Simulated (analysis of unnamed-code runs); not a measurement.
# A hopping polaron: hole on Br in CsCaBr₃

In CsCaBr₃ (Pm3̄m) one electron was removed, and the hole traps itself on a Br atom with the lattice distorted round it. The picture follows the energy (PBEsol+U, 80 atoms) while all atoms move in a straight line from the structure with the hole on one atom to that with it on another, 4.1 Å away, keeping the lowest state found at each point.

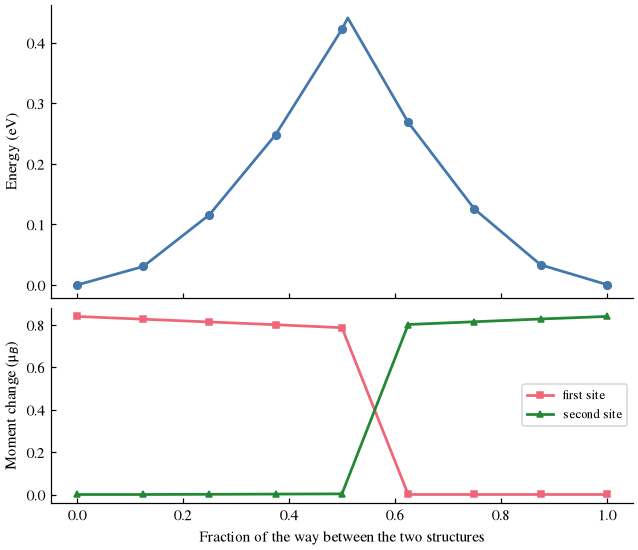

The energy rises to about 0.44 eV, where the state with the hole on the first atom crosses that with it on the second, 0.51 of the way along, and both ends are alike. At the start the hole sits on the first Br atom, whose moment differs from that in the host by 0.84 μB; at the end it sits on the second. The straight line between the structures isn't the lowest path, and only a few of its points were run, so this is a rough figure for the barrier. Both the trapping and the barrier depend on the U that was chosen. A hole shared by two neighbouring anions wasn't compared. The host's structure is taken as given; whether CsCaBr₃ has it at room conditions isn't tested.

Values given without a source come from calculations.

Wall times in the study that this comes from, which may hold more runs than are used here (CsCaBr3, 80 atoms, k-mesh 1×1×1, cutoff 420 eV), all on 8 threads of Arm Neoverse V2, shared host:

| run | level | charge | runs | wall time |
| --- | --- | --- | --- | --- |
| relaxation of atoms | PBEsol+U | 0 | 1 | 66 s |
| relaxation of atoms | PBEsol+U, spin-polarised | +1 | 2 | 30 min each |
| SCF, from a saved state | PBEsol+U, spin-polarised | +1 | 10 | 56 s to 2.5 min each |
| SCF | PBEsol+U, spin-polarised | +1 | 1 | 5.9 min |

Each time is that of one step. Some steps read the files of earlier runs, which need not all be listed here.
